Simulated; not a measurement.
Single-point calculation of LiCl

System: LiCl (10 atoms in the cell).
Method: DFT, PBE, plane waves, norm-conserving potentials, no spin polarisation.

The structure was made by a generator, so it may or may not be a known phase. Figures and captions count atoms from 1; the log counts them from 0 in places.

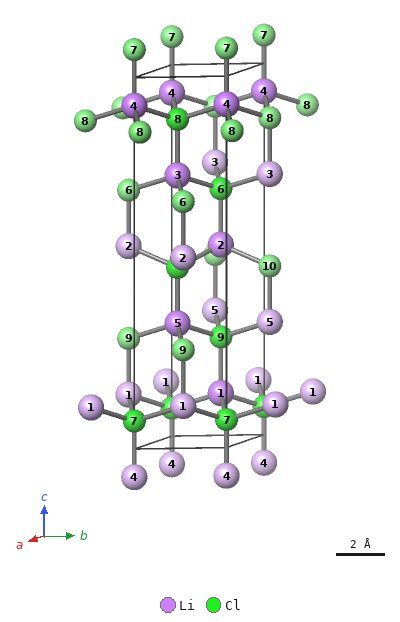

The structure (ball-and-stick view of the cell of the calculation, seen slightly off an axis; neighbours outside the cell are drawn fainter; atoms are numbered from 1 in the order of the input). Near neighbours in the crystal (not all of them lie inside the picture): Li has 4 Cl at 2.39 Å; Cl has 4 Li at 2.39 Å.

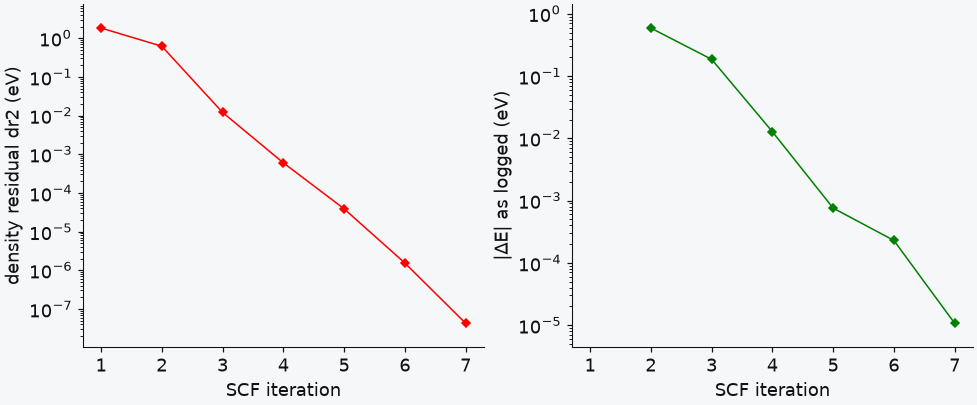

Convergence of the self-consistent field: density residual dr2 and size of the energy change against the SCF iteration. The residual falls at every step.

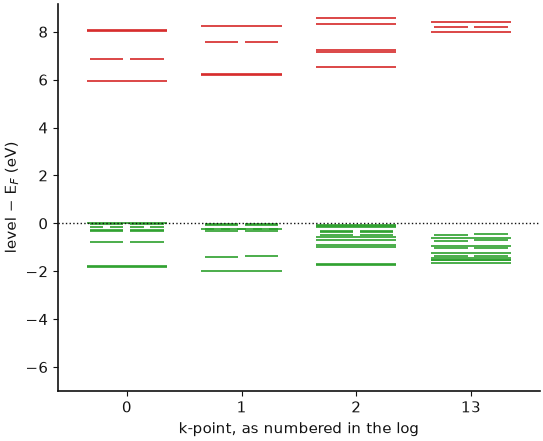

Kohn–Sham levels near the Fermi level (dotted) at the few k-points that the log prints; levels within 0.02 eV of each other stand side by side. Among these points the highest filled and lowest empty levels are 5.95 eV apart, which is the gap on the mesh.

These pictures come from the run below.

**The input**
```yaml
crystal:
  lattice:
    - [3.9098841894, 0.0, 0.0]
    - [-1.9549420947, 3.3860590339, 0.0]
    - [0.0, 0.0, 15.8504879848]
  atoms:
    - { symbol: Li, position: [0.3333333333, 0.6666666667, 0.1248612431] }
    - { symbol: Li, position: [0.3333333333, 0.6666666667, 0.5245370395] }
    - { symbol: Li, position: [0.6666666667, 0.3333333333, 0.7238274078] }
    - { symbol: Li, position: [0.0, 0.0, 0.9243938619] }
    - { symbol: Li, position: [0.6666666667, 0.3333333333, 0.3253310939] }
    - { symbol: Cl, position: [0.3333333333, 0.6666666667, 0.6750917209] }
    - { symbol: Cl, position: [0.0, 0.0, 0.075381134] }
    - { symbol: Cl, position: [0.6666666667, 0.3333333333, 0.8748981494] }
    - { symbol: Cl, position: [0.3333333333, 0.6666666667, 0.2758624449] }
    - { symbol: Cl, position: [0.6666666667, 0.3333333333, 0.4758159048] }
kpoints:
  mp_grid: { grid: [6, 6, 2] }
hamiltonian:
  xc: pbe
  pseudopotentials: { kind: nc }
scf:
  occupations: { method: fixed }
output:
  forces: true
  eigenvalues: true
  stress: true
```

Command:
```bash
dft run input.yaml --threads 1 --pin off --max-ram 2560MiB --backend cpu --events-out ev --progress --plain --runs-dir out
```

**The program's output**
```
Engine: dft, aarch64-unknown-linux-gnu
Pseudopotentials: kind: nc
Pseudopotential: Li, nc, valence charge 3, recommended cutoff 1034.032677 eV (normal), Li.nc.paw
Pseudopotential: Cl, nc, valence charge 7, recommended cutoff 789.130201 eV (normal), Cl.nc.paw (PseudoDojo's, or run here from an input of PseudoDojo's: the run reads no file of this project's for it)
Functional definition: PBE
  parameter kappa = 0.804
  parameter beta = 0.06672455060314922
  exchange = pbe_x(kappa = kappa, mu = beta*pi^2/3)
  correlation = pbe_c(beta = beta)
Crystal: 10 atoms, lattice volume = 209.846 Å³
Basis set: ecut = 1034.032677 eV, 15833 PW (Γ), exchange–correlation on 90×90×360 points (8 copies of the dense FFT grid, shifted against one another)
Bands: 35, of which v1, the nominal top of the filled ones, is band 25 counted from 1 (24 counted from 0)
Symmetry: 6 space group operations
Space group: P3m1 (ITA 156), of the structure as read, at distance tolerance 5.9e-5 Å
k-points: 14 of 72 (time reversal used)
Non-local potential: Li, projectors of the file, l = 0: 2, l = 1: 2
Non-local potential: Cl, projectors of the file, l = 0: 2, l = 1: 2, l = 2: 2
Initial density: superposition of atomic densities (chi_scale 0.1, normalization cell, long waves kept (reshape's long-wave potential 0.01 eV rms))
Initial wavefunctions: pseudopotential atomic-orbital guess
Functional: x = pbe(κ = 0.804, μ = 0.2195149727645171), c = pbe(β = 0.06672455060314922)
SCF iter   1: F=—  HF=-3234.770776 eV  |F-HF|=—  |Δ(HF+E_count)|=         —  Δρ=3.61e-2  dr2=1.84e0  ethr=3.10e-3  ⟨swp⟩=6.0  Hψ=1975  notcnv=0  defer=100
preconditioner: auto → Resta (q_TF=auto, 2.148 Å⁻¹)  ε∞=2.7  [insulator: Δε(μ)=5.672 eV  Ē_g=12.469 eV  n_scr=40 (ndim 8)  ℏωp=16.2 eV  f_vac=0.000  ε∞_Penn≈2.7]
SCF iter   2: F=—  HF=-3234.180147 eV  |F-HF|=—  |Δ(HF+E_count)|=   5.91e-1  Δρ=1.75e-2  dr2=6.23e-1  ethr=3.10e-3  ⟨swp⟩=2.0  Hψ=635  notcnv=0  defer=107
SCF iter   3: F=—  HF=-3233.994304 eV  |F-HF|=—  |Δ(HF+E_count)|=   1.86e-1  Δρ=2.85e-3  dr2=1.21e-2  ethr=1.25e-3  ⟨swp⟩=2.9  Hψ=837  notcnv=0  defer=66
automatic band count: iteration 3 solves 32 bands in place of 35: the levels show a gap, and the empty bands left out lie too high to hold charge; the band table lists the bands solved (type scf.n_extra_bands for more)
SCF iter   4: F=—  HF=-3234.007144 eV  |F-HF|=—  |Δ(HF+E_count)|=   1.28e-2  Δρ=5.44e-4  dr2=6.01e-4  ethr=2.42e-5  ⟨swp⟩=3.7  Hψ=722  notcnv=0  defer=70
SCF iter   5: F=—  HF=-3234.007902 eV  |F-HF|=—  |Δ(HF+E_count)|=   7.58e-4  Δρ=1.22e-4  dr2=3.89e-5  ethr=1.20e-6  ⟨swp⟩=2.4  Hψ=723  notcnv=0  defer=70
SCF iter   6: F=—  HF=-3234.008131 eV  |F-HF|=—  |Δ(HF+E_count)|=   2.29e-4  Δρ=2.72e-5  dr2=1.54e-6  ethr=7.77e-8  ⟨swp⟩=2.0  Hψ=726  notcnv=0  defer=70
SCF iter   7: F=-3234.008142 eV  HF=-3234.008141 eV  |F-HF|=1.16e-7  |Δ(HF+E_count)|=   1.07e-5  Δρ=4.40e-6  dr2=4.26e-8  ethr=2.00e-10  ⟨swp⟩=29.4  Hψ=4232  notcnv=0
SCF 1 converged in 7 iterations: F = -3234.008142 eV  dr2 = 4.26e-8
SCF converged after 7 iterations
Free energy (F): -3234.008142 eV
Harris-Foulkes:  -3234.008141 eV  (|F-HF|=1.16e-7)
Internal energy: -3234.008142 eV  (E = F + TS)
E sigma→0 (E₀):  -3234.008142 eV
Fermi energy:    -0.408586 eV
--- Per-component energies (eV) ---
  E_band       = -599.620970
  E_kinetic    = 1490.055862
  E_local      = -2211.421387  (includes V_loc(G=0)·N_el)
  E_nonlocal   = -384.858910
  E_hartree    = 673.520132
  E_xc         = -847.163787
  E_vxc        = -840.440017  (∫ρ·V_xc dr)
  E_ewald      = -1954.140052
  E_smearing   = -0.000000  (= −TS)
  E_closure    = 0.000000  (closes the sum)
  Σ components = -3234.008142   (vs F -3234.008142, Δ=0.00e0)
--- Forces (eV/Å), atoms counted from 1 ---
  atom   1  Li    -0.00000000     0.00000000     0.00008524
  atom   2  Li    -0.00000000    -0.00000000     0.00002900
  atom   3  Li     0.00000000     0.00000000     0.00000836
  atom   4  Li     0.00000000     0.00000000     0.00003502
  atom   5  Li     0.00000000     0.00000000     0.00003048
  atom   6  Cl     0.00000000     0.00000000    -0.00004995
  atom   7  Cl     0.00000000     0.00000000    -0.00008838
  atom   8  Cl     0.00000000     0.00000000    -0.00008038
  atom   9  Cl     0.00000000     0.00000000    -0.00002521
  atom  10  Cl    -0.00000000    -0.00000000     0.00002503
  max |Σ_I F_I| component: 3.08e-5 eV/Å
--- Stress (GPa, compression-positive) ---
       -0.011995       0.000000       0.000000
        0.000000      -0.011995       0.000000
        0.000000       0.000000      -0.013250
  P = ⅓ Tr σ = -0.0124 GPa (-0.124 kbar)
--- Band table (eV; the first three rows and the last of 14) ---
  k-point 0: bands = ["-43.3049", "-43.3017", "-43.2729", "-43.2720", "-43.2553", "-13.1101", "-13.0140", "-13.0070", "-12.8636", "-12.8335", "-2.2476", "-2.2061", "-1.2041", "-1.2006", "-0.7211", "-0.7211", "-0.6870", "-0.6870", "-0.5429", "-0.5429", "-0.5405", "-0.5405", "-0.4331", "-0.4331", "-0.4086", "5.5368", "6.4460", "6.4561", "7.6212", "7.6818", "9.5611", "9.5611"]
  k-point 1: bands = ["-43.3049", "-43.3017", "-43.2729", "-43.2720", "-43.2553", "-13.0966", "-13.0660", "-12.9266", "-12.9223", "-12.8167", "-2.3839", "-1.7980", "-1.7922", "-0.7344", "-0.7344", "-0.6649", "-0.6348", "-0.6348", "-0.6301", "-0.6260", "-0.6260", "-0.4771", "-0.4771", "-0.4522", "-0.4522", "5.7907", "5.8240", "7.1465", "7.1625", "7.8185", "9.5792", "9.5792"]
  k-point 2: bands = ["-43.3047", "-43.3015", "-43.2727", "-43.2718", "-43.2551", "-13.0524", "-12.9660", "-12.9584", "-12.8335", "-12.8033", "-2.1370", "-2.0935", "-1.3870", "-1.3215", "-1.0844", "-0.9978", "-0.8964", "-0.8795", "-0.7873", "-0.7791", "-0.7302", "-0.7141", "-0.5683", "-0.5111", "-0.4793", "6.1342", "6.7400", "6.8487", "7.9005", "8.1752", "8.9503", "9.3240"]
  k-point 13: bands = ["-43.3039", "-43.3007", "-43.2719", "-43.2710", "-43.2543", "-12.7909", "-12.7882", "-12.7642", "-12.7466", "-12.7354", "-2.0767", "-1.9485", "-1.9265", "-1.8454", "-1.7914", "-1.7732", "-1.6668", "-1.4526", "-1.4416", "-1.3540", "-1.1247", "-1.1194", "-1.0039", "-0.8769", "-0.8680", "7.5738", "7.7869", "7.8065", "8.0092", "8.7939", "8.8154", "8.8164"]
```

**Key numbers**

| quantity | value |
| --- | --- |
| outcome | converged |
| space group (tolerance 0.01 Å) | P3m1 (156) |
| electrons treated | 50 |
| free energy | −3234.0081 eV |
| Fermi energy | −0.409 eV |
| gap on the k-point mesh | 5.95 eV |
| pressure | −0.01 GPa |
| largest force (length of the vector) | under 0.001 eV/Å |
| hardware | 1 thread of Arm Neoverse V1, 24 GiB of memory available, shared host |
| wall time | 34 s |
| peak memory | 0.68 GiB |

**Notes**

Settings chosen away from the usual ones: hamiltonian.pseudopotentials set to {"kind": "nc"}; basis.ecutwfc removed.
